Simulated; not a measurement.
# Vibrations at H_Cl in Li2ZnCl4 (Fd-3m)

Which modes are local to H_Cl in Li2ZnCl4 (Fd-3m), and how do they shift with mass?

Method: plane-wave PAW DFT, PBEsol; finite-displacement force constants among the atoms nearest to a defect, the others at rest; PAW set soft_1.

### 1. Set-up

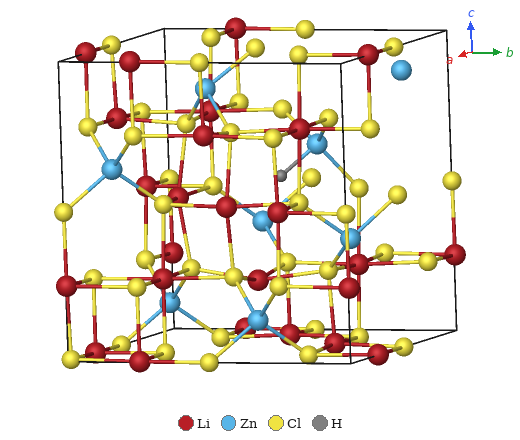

The cell as given, slightly off an axis (lithium red, zinc blue, chlorine yellow, hydrogen grey). Bonds to atoms that aren't drawn are left out. Some periodic images of atoms are drawn too.

The cell holds 56 atoms: 16 Li, 8 Zn, 31 Cl and 1 H. Its edges and angles: a = 10.232 Å, b = 10.232 Å, c = 10.232 Å, α = 90.0°, β = 90.0°, γ = 90.0°. It derives from Li2ZnCl4 (space group Fd-3m). Nearest the centre at fractional (0.378, 0.622, 0.622): H26 at 1.08 Å, Zn22 at 2.79 Å, Li1 at 2.86 Å, Li12 at 2.86 Å, Li6 at 2.86 Å, Cl51 at 3.50 Å, Cl33 at 3.51 Å, Cl56 at 3.51 Å. The cell carries charge +1.

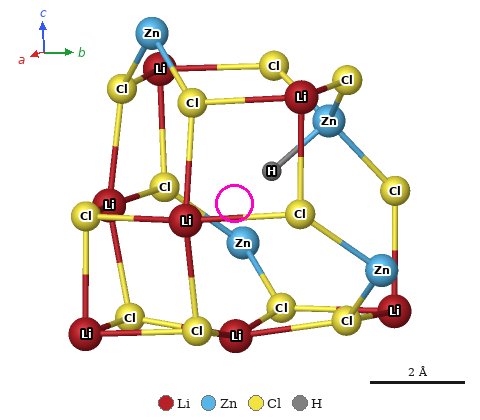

The atoms within 5 Å of the centre. A ring marks the centre wherever it is empty.

The cell's shortest repeat is 10.2 Å.

### 2. Vibrational modes, charge +1, moment 1

Forces under small displacements give the force constants. A mode that lives on the defect needs only the atoms around it, at up to six displacements each.

The 5 atoms nearest to the defect's light atom are displaced in turn, the others stay at rest.

Input file phon.qp1_M1/input.yaml:

```yaml
crystal:
  lattice:
    - [10.23227833, 0.0, 0.0]
    - [0.0, 10.23227833, 0.0]
    - [0.0, 0.0, 10.23227833]
  atoms:
    - { symbol: Li, position: [0.38378706987, 0.34262607425, 0.61594899094] }
    - { symbol: Li, position: [0.37697011931, 0.87824062506, 0.13193465014] }
    - { symbol: Li, position: [0.87619983043, 0.37422272721, 0.12360731566] }
    - { symbol: Li, position: [0.86804958419, 0.87816826635, 0.62288000246] }
    - { symbol: Li, position: [0.37698839179, 0.13251342725, 0.87768780477] }
    - { symbol: Li, position: [0.38379438601, 0.6165036782, 0.34203196964] }
    - { symbol: Li, position: [0.87621387542, 0.12418999085, 0.37363625536] }
    - { symbol: Li, position: [0.86814308963, 0.6234712385, 0.87758757463] }
    - { symbol: Li, position: [0.12216913812, 0.13219869855, 0.62290958264] }
    - { symbol: Li, position: [0.12219426287, 0.62348397576, 0.13156967599] }
    - { symbol: Li, position: [0.62616808431, 0.12420333419, 0.12365081967] }
    - { symbol: Li, position: [0.65783779023, 0.61649405398, 0.61596240094] }
    - { symbol: Li, position: [0.12474596611, 0.36807526361, 0.87498630004] }
    - { symbol: Li, position: [0.12472250054, 0.87555497207, 0.36748449315] }
    - { symbol: Li, position: [0.62782664666, 0.37261564057, 0.37203278365] }
    - { symbol: Li, position: [0.63243708033, 0.87566618875, 0.87512889301] }
    - { symbol: Zn, position: [-0.00160570953, 0.0020241942, 0.00144048912] }
    - { symbol: Zn, position: [0.00674307192, 0.496816941, 0.49625014834] }
    - { symbol: Zn, position: [0.50354862705, -0.00628077802, 0.49628711949] }
    - { symbol: Zn, position: [0.50355728059, 0.49684489686, -0.00686601936] }
    - { symbol: Zn, position: [0.250381923, 0.25034332756, 0.24977001354] }
    - { symbol: Zn, position: [0.22108992234, 0.77950103092, 0.77890581198] }
    - { symbol: Zn, position: [0.75010061459, 0.25032256225, 0.74938000626] }
    - { symbol: Zn, position: [0.75010083708, 0.74993192361, 0.24974808904] }
    - { symbol: Cl, position: [0.37971127202, 0.12275030095, 0.12219337182] }
    - { symbol: H, position: [0.32092781375, 0.68558058776, 0.68334800934] }
    - { symbol: Cl, position: [0.87764605628, 0.12264932724, 0.62010228025] }
    - { symbol: Cl, position: [0.87766811187, 0.62067167555, 0.12208104664] }
    - { symbol: Cl, position: [0.37222347844, 0.37548596326, 0.8607703395] }
    - { symbol: Cl, position: [0.37221234396, 0.86132352072, 0.37494514927] }
    - { symbol: Cl, position: [0.87424744378, 0.37182972162, 0.37126010985] }
    - { symbol: Cl, position: [0.87389418329, 0.87126642628, 0.87070123441] }
    - { symbol: Cl, position: [0.38030682221, 0.37965247991, 0.37907796186] }
    - { symbol: Cl, position: [0.3793654083, 0.88358071378, 0.88306671564] }
    - { symbol: Cl, position: [0.87918988899, 0.37876074673, 0.87610912973] }
    - { symbol: Cl, position: [0.87917532979, 0.87667561779, 0.37817847802] }
    - { symbol: Cl, position: [0.37154457824, 0.11521014355, 0.62827614663] }
    - { symbol: Cl, position: [0.37155193959, 0.62883919795, 0.11465202559] }
    - { symbol: Cl, position: [0.87104948842, 0.12931485733, 0.12875065869] }
    - { symbol: Cl, position: [0.88520785215, 0.62881968806, 0.62824191355] }
    - { symbol: Cl, position: [0.13898373178, 0.37531652675, 0.62755196722] }
    - { symbol: Cl, position: [0.12912371821, 0.8712764656, 0.12594557647] }
    - { symbol: Cl, position: [0.62855228356, 0.37183321864, 0.12557947109] }
    - { symbol: Cl, position: [0.62487066097, 0.86131677204, 0.6276253455] }
    - { symbol: Cl, position: [0.12911752946, 0.12651595525, 0.87071336724] }
    - { symbol: Cl, position: [0.13899402234, 0.62812624766, 0.37475602632] }
    - { symbol: Cl, position: [0.62854801707, 0.12614805471, 0.37127025287] }
    - { symbol: Cl, position: [0.62490858962, 0.62818917875, 0.86076644799] }
    - { symbol: Cl, position: [0.12368608014, 0.37874674777, 0.12061831026] }
    - { symbol: Cl, position: [0.11700953407, 0.88328308358, 0.62055107659] }
    - { symbol: Cl, position: [0.62074732558, 0.37964212682, 0.6195150093] }
    - { symbol: Cl, position: [0.62168339571, 0.87669768897, 0.12067673789] }
    - { symbol: Cl, position: [0.12368494786, 0.1211923157, 0.37817050829] }
    - { symbol: Cl, position: [0.11710871183, 0.62113480409, 0.88264960905] }
    - { symbol: Cl, position: [0.62169420219, 0.12124035296, 0.87614535667] }
    - { symbol: Cl, position: [0.62074191759, 0.62008663694, 0.37908289765] }
  host:
    repeats: [1, 1, 1]
    atoms:
      - { symbol: Li, position: [0.375, 0.375, 0.625] }
      - { symbol: Li, position: [0.375, 0.875, 0.125] }
      # ... 54 more atoms of the perfect host
total_charge: 1
basis:
  ecutwfc: 420
  xc_grid: 2
hamiltonian:
  xc: pbesol
  pseudopotentials: { kind: paw, paw: { folder: soft_1 }, xc_functional: pbe }
kpoints:
  mp_grid: { grid: [1, 1, 1] }
magnetization:
  spin_polarized: true
  initial_magnetization: 1
  spin_locking: { lock_magnetization: hard }
scf:
  occupations: { method: fermi_dirac, width: 0.01 }
  max_iter: 80
output: {}
checkpoint:
  read: "../qp1_M1.relax_smeared.run"
  write: "../phon.qp1_M1.run"
  compress: false
  write_wavefunctions: false
  write_every: 100000
phonons:
  supercell: [1, 1, 1]
  displaced_sites: [21, 25, 33, 49, 53]
```

Launch:

```console
$ dft run input.yaml --threads 4 --pin off --max-ram 7536MiB --backend cpu --events-out ev --progress --plain --runs-dir out
```

Numbers of over 12 decimals in the logs are rounded to 6 here.

The log of the run:

```text
[... repeated set-up lines and file paths are left out, and long positions are rounded to six places ...]
Engine: dft, aarch64-unknown-linux-gnu
Pseudopotentials: kind: paw
Pseudopotential: Li, paw, valence charge 3, recommended cutoff 420 eV (normal), soft_1/Li.paw
Pseudopotential: Zn, paw, valence charge 12, recommended cutoff 420 eV (normal), soft_1/Zn.paw
Pseudopotential: Cl, paw, valence charge 7, recommended cutoff 420 eV (normal), soft_1/Cl.paw
Pseudopotential: H, paw, valence charge 1, recommended cutoff 420 eV (normal), soft_1/H.paw
Functional definition: PBEsol
  exchange = pbesol_x
  correlation = pbesol_c
Crystal: 56 atoms, lattice volume = 1071.315 Å³
Basis set: ecut = 420 eV, 20863 PW (Γ), exchange–correlation on 144×144×144 points (8 copies of the dense FFT grid, shifted against one another)
Bands: 237, of which v1, the nominal top of the filled ones, is band 181 counted from 1 (180 counted from 0)
Symmetry: 1 space group operations
k-points: 1
Non-local potential: Li, projectors of the file, l = 0: 3, l = 1: 2, l = 2: 1
Non-local potential: Zn, projectors of the file, l = 0: 2, l = 1: 2, l = 2: 3, l = 3: 1
Non-local potential: Cl, projectors of the file, l = 0: 2, l = 1: 2, l = 2: 1
Non-local potential: H, projectors of the file, l = 0: 2, l = 1: 1
PAW form: soft (Blöchl's): semilocal exchange-correlation on the pseudo side does not see the compensation charge
PAW frozen core: Zn, regenerated for the run's functional, and the local potential with it (the file was generated under x = pbe(κ = 0.804, μ = 0.219515), c = pbe(β = 0.066725))
PAW frozen core: Cl, regenerated for the run's functional, and the local potential with it (the file was generated under x = pbe(κ = 0.804, μ = 0.219515), c = pbe(β = 0.066725))
PAW one-centre angular grid: Li, 110 points (default); XC on 64 Gauss nodes
PAW one-centre angular grid: Zn, 590 points (default); XC on 64 Gauss nodes
PAW one-centre angular grid: Cl, 110 points (default); XC on 64 Gauss nodes
PAW one-centre angular grid: H, 110 points (default); XC on 64 Gauss nodes
Initial density: read from a saved state, or passed on in memory by an earlier SCF of this step, an earlier step, the calling program or the single point that the run made first
Stability of the state it starts from, as read at its close in the collinear treatment: not read negative (Ritz values of 1 − χ₀K, real part plus size of imaginary part, from 0.97 to 1.1, by its mixing steps under no symmetry); [...]
Starting moments: Σ|m| = 1 μB on 56 of 56 sites; this step starts from the density that it was given
Initial wavefunctions: those read from a saved state, or passed on in memory by an earlier step or the calling program
Functional: x = pbesol(κ = 0.804, μ = 0.123457), c = pbesol(β = 0.046)
iter 1 solved again at ethr=8.03e-12 eV; its pass at ethr=3.10e-3 eV (dr2=2.90e-8 eV) is discarded
SCF iter   1: F=—  HF=-62481.322974 eV  |F-HF|=—  |Δ(HF+E_count)|=         —  Δρ=1.03e-6 (↑1.02e-6 ↓1.03e-6)  dr2=2.90e-8  dr2_m=2.05e-10  M=1.000 μB ∫|m|=1.049 μB  β_m=0.30  ethr=8.03e-12  ⟨swp⟩=2.5  Hψ=1324  notcnv=0
preconditioner: auto → Resta (q_TF=auto, 2.276 Å⁻¹)  ε∞=3.7  [insulator: Δε(μ)=1.028 eV  Ē_g=12.535 eV  σ=0.010 eV  W_gap=1.00  n_scr=202 (ndim 8)  ℏωp=20.6 eV  f_vac=0.026  D(μ)=0.00/eV (n_scr^D=0)  ε∞_Penn≈3.7]
spin=Collinear: Resta preconditioning applied to the charge; magnetization (m = ρ↑ − ρ↓) channel mixes plain (no charge-response kernel on spin).
SCF iter   2: F=—  HF=-62481.322974 eV  |F-HF|=—  |Δ(HF+E_count)|=   1.00e-8  Δρ=3.23e-7 (↑3.23e-7 ↓3.13e-7)  dr2=5.67e-9  dr2_m=1.08e-10  M=1.000 μB ∫|m|=1.049 μB  β_m=0.35  ethr=8.03e-12  ⟨swp⟩=2.0  Hψ=617  notcnv=0
[...]
SCF 28 converged in 9 iterations: F = -62481.322963 eV  dr2 = 3.71e-12
[...]
SCF 29 converged in 5 iterations: F = -62481.322961 eV  dr2 = 3.84e-12
[...]
SCF 30 converged in 9 iterations: F = -62481.322960 eV  dr2 = 3.50e-12
[...]
SCF 31 converged in 5 iterations: F = -62481.322963 eV  dr2 = 3.71e-12
SCF converged after 5 iterations
Stability checked in part: among states of this total moment the steps that led to this state did not find it unstable. No probe was made; neither looks for a lower state of another moment (fixed_total_moment; see scf.lower_state_search)
Magnetization: 1.0000 μB (181.0000 up, 180.0000 down)
Absolute magnetization: 1.0516 μB (∫|ρ↑−ρ↓|, with the PAW one-centre terms)
Spin contamination: 0.0030 ħ² per cell (⟨S²⟩ above its minimum at these occupations)
Per-site moments (μB) at R_I (Å): [(3.5187467184289485e-5, 0.962677), (0.000795269, 1.028381), (4.640669600551738e-5, 1.034167), [... 53 left out ...]
Free energy (F): -62481.322974 eV
Harris-Foulkes:  -62481.322974 eV  (|F-HF|=1.46e-11)
Internal energy: -62481.322974 eV  (E = F + TS)
E sigma→0 (E₀):  -62481.322974 eV
Fermi energy:    2.506067 (↑ 4.131348, ↓ 2.502469) eV
--- Per-component energies (eV) ---
  E_band       = -2154.741216
  E_kinetic    = 6178.973311
  E_local      = -28537.947101  (includes V_loc(G=0)·N_el)
  E_nonlocal   = 7258.183477
  E_hartree    = 10440.192126
  E_xc         = -4062.201427
  E_vxc        = -4193.198104  (∫ρ·V_xc dr)
  E_paw        = -35147.387292  (= ΣΔE_a)
  E_vpaw       = -3741.141801  (= ΣTr[D̂ρ^β])
  E_aug_tail   = 0.004678  (compensation charges beyond the density's cutoff)
  E_ewald      = -18619.950991
  E_core_change = 8.810245  (= ΣΔE_core)
  E_smearing   = -0.000000  (= −TS)
  E_closure    = 0.000000  (closes the sum)
  E_deformation_potential = 10.584809  (in the stress; not in F)
  Σ components = -62481.322974   (vs F -62481.322974, Δ=0.00e0)
--- Forces (eV/Å), atoms counted from 1 ---
  atom   1  Li    -0.00013999     0.00059766     0.00019254
  atom   2  Li    -0.00021041    -0.00009267     0.00016458
  [... 3 atoms left out ...]
  atom   6  Li    -0.00014462     0.00012518     0.00095052
  [... 5 atoms left out ...]
  atom  12  Li    -0.00028136    -0.00012004    -0.00019827
  [... 9 atoms left out ...]
  atom  22  Zn    -0.00230135     0.00096181     0.00042213
  [... 3 atoms left out ...]
  atom  26  H      0.00322109    -0.00073238    -0.00137523
  [... 2 atoms left out ...]
  atom  29  Cl     0.00002773    -0.00027128    -0.00012391
  [... 3 atoms left out ...]
  atom  33  Cl     0.00014846    -0.00019600     0.00013749
  [... 14 atoms left out ...]
  atom  48  Cl    -0.00007199    -0.00008852    -0.00010494
  [... 2 atoms left out ...]
  atom  51  Cl    -0.00065214    -0.00008128    -0.00016342
  [... 4 atoms left out ...]
  atom  56  Cl    -0.00049569    -0.00032667     0.00007770
  max |Σ_I F_I| component: 9.57e-6 eV/Å
--- Band table (eV) ---
  k-point 0 ↑: bands = ["-40.8939", "-40.8937", "-40.8933", "-40.8131", [... 229 left out ...] "11.7481", "11.7655", "11.7661", "11.8662"]
  k-point 0 ↓: bands = ["-40.8939", "-40.8937", "-40.8933", "-40.8132", [... 229 left out ...] "11.7583", "11.7698", "11.7702", "11.8841"]
--- Phonons: 30 displaced members + reference (amplitude 0.0025 Å, Σ member SCF iterations 216) ---
  symmetry images taken by strict's conditions (phonons.symmetry_images: auto; settled by no image being taken that strict refuses)
  force constants formed among 5 of 56 sites (Zn 21, H 25, Cl 33, Cl 49, Cl 53); the other 51 at rest. The modes move the named sites alone.
  the frequencies, the zero-point energy and the sums are of the block with the acoustic sum rule laid on its rows. Row sums over every site: 1.6e-4 eV/Å² at the most
  transpose residual: 1.0e-4 eV/Å²
  largest component of a force at the reference: 3.2e-3 eV/Å on a named site, 2.1e-3 eV/Å on a site at rest
  frequencies among the named sites at Γ of the cell (cm⁻¹): -86.55 -81.12 64.21 76.18 76.96 121.36 121.55 126.95 136.39 143.93 143.96 287.40 325.62 325.84 1010.28
  unstable modes among the named sites: 2
  frequencies as built, with no sum rule (cm⁻¹): -86.56 -81.11 64.22 76.18 76.96 121.35 121.54 126.95 136.39 143.93 143.96 287.40 325.62 325.84 1010.26
  zero-point energy: 0.183536 eV/cell   skipped modes (ω ≤ 0): 2, of them read as no rigid motion or as one in doubt: 2 (2.000e0 modes/cell left out, lowest -86.55 cm⁻¹)
  not written: the harmonic force-constant file, the file of eigenvectors (these modes' are written with the force constants), the density of states and the dispersion, which are of every site
```

Elapsed: 4.6 min, on 4 threads of Arm Neoverse V2, shared host; peak memory 1.8 GiB; 18 min of CPU time.

The column dr2 measures how far the density is from self-consistency, as an energy; F and HF (Harris–Foulkes) agree once it is small.

Frequencies (cm⁻¹): -87, -81, 64, 76, 77, 121, 122, 127, 136, 144, 144, 287, 326, 326, 1010.

The highest modes, neighbours within 0.3 cm⁻¹ together, with the atoms that hold the largest share of the mass-weighted motion:

| mode (cm⁻¹) | modes | mostly on | share |
| --- | --- | --- | --- |
| 1010 | 1 | H26 | 0.99 |
| 326 | 2 | 3 Cl atoms | 0.61 |
| 287 | 1 | 3 Cl atoms | 0.98 |
| 144 | 2 | 3 Cl atoms | 0.96 |
| 136 | 1 | 3 Cl atoms | 0.92 |
| 127 | 1 | 3 Cl atoms | 1.00 |
| 121 | 2 | 3 Cl atoms | 0.99 |
| 77 | 1 | Zn22 | 0.60 |
| 76 | 1 | Zn22 | 0.60 |

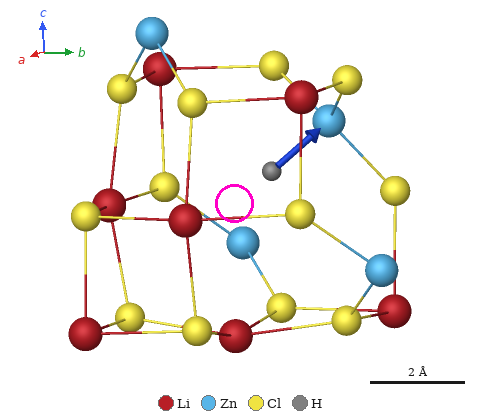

Displacements in the mode at 1010 cm⁻¹; arrows are exaggerated. A ring marks the centre wherever it is empty.

The same force constants with one atom's mass changed (harmonic; one of equivalent atoms and modes; a selection: the three modes with most weight on each atom were tried, and rows pass where the shift fits the atom's share). 0.113 u is the muon, whose zero-point motion makes the harmonic value poor.

| atom | mass (u) | new mass (u) | mode (cm⁻¹) | with the new mass (cm⁻¹) | old over new |
| --- | --- | --- | --- | --- | --- |
| Cl34 | 35.450 | 36.966 | 326 | 323 | 1.008 |
| Cl34 | 35.450 | 36.966 | 144 | 142 | 1.013 |
| Cl50 | 35.450 | 36.966 | 127 | 126 | 1.008 |
| Cl34 | 35.450 | 36.966 | 121 | 120 | 1.015 |
| H26 | 1.008 | 0.113 | 1010 | 2999 | 0.337 |
| H26 | 1.008 | 2.014 | 1010 | 718 | 1.407 |
| H26 | 1.008 | 3.016 | 1010 | 590 | 1.713 |

### 3. What came out

```json
{
 "atoms displaced": "5",
 "highest modes": "1010, 326 (2 modes), 287, 144 (2 modes) cm⁻¹",
 "highest mode lies on": "H26, share 0.99"
}
```

**Reading.** The highest mode among the displaced atoms lies at 1010 cm⁻¹, with a share of 0.99 on H26. A mode at -87 cm⁻¹ is imaginary, so the structure is a saddle point among these atoms. More than 3 % above the host's highest zone-centre mode (369 cm⁻¹, from a linear-response run of the host's unit cell, which may be at another functional or a lower cutoff, so it is good to some per cent) lie 1010 cm⁻¹ (H26). A mode above the host's spectrum can't spread into the crystal, and holding atoms can only lower the highest mode, so that one is local unless the host has higher modes off the zone centre. In the relaxed cell the nearest neighbours of H26 are Zn22 at 1.71 Å, Cl34 at 2.94 Å and Cl50 at 2.98 Å. Deuterium moves the 1010 cm⁻¹ mode to 718 cm⁻¹, a ratio of 1.407 against √2 = 1.414 for a hydrogen on a fixed wall. Limits: harmonic modes at zero temperature, the far atoms held, one cell of 56 atoms sampled at the zone centre, and PBEsol's own bond lengths, which move frequencies by a few per cent.

[Logs are printed without paths, hosts, clocks, repeated set-up lines and the standing remarks that a program may print on its own settings, such as how far it seeks lower states.]

[Hosts, paths, dates, database ids (printed as entryN), source tags and the programs' standing remarks are cut or masked in the printed files.]

[For some hosts the program warned that the k-mesh of the response run may be too coarse for force constants and the static dielectric constant; such warnings are not shown here.]
